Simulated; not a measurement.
# ²⁷Al MAS NMR of AlPO₄ at two fields

Berlinite (AlPO₄) in the trigonal space group P3₂21. The field gradients at the nuclei come from a PBEsol calculation by the program. ²⁷Al has spin 5/2. Drawn is its central transition under fast spinning, to second order in the quadrupolar coupling, with 0.25 ppm of broadening; dotted lines mark the isotropic shift.

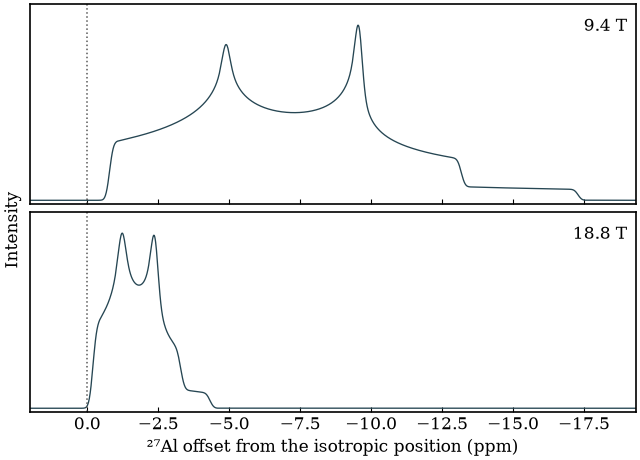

| site | neighbours | atoms in the computed cell | C_Q (MHz) | η |
| --- | --- | --- | --- | --- |
| Al | four O at 1.74 to 1.75 Å | 3 | 3.49 | 0.43 |

The steps and horns of the line aren't separate sites; they belong to crystallites turned differently against the field. The second-order effect pulls the line to the right of its isotropic position, the centre of gravity of Al by 7.1 ppm at 9.4 T and by 1.8 ppm at 18.8 T. In ppm it falls with the square of the field, so the width shrinks by the same factor, 4.0.

Cost of the run (SCF and fields at the nuclei, PBEsol, AlPO4, 18 atoms, k-mesh 4×4×2, cutoff 420 eV): 3.7 s of wall time on 4 threads of Arm Neoverse V1, shared host.
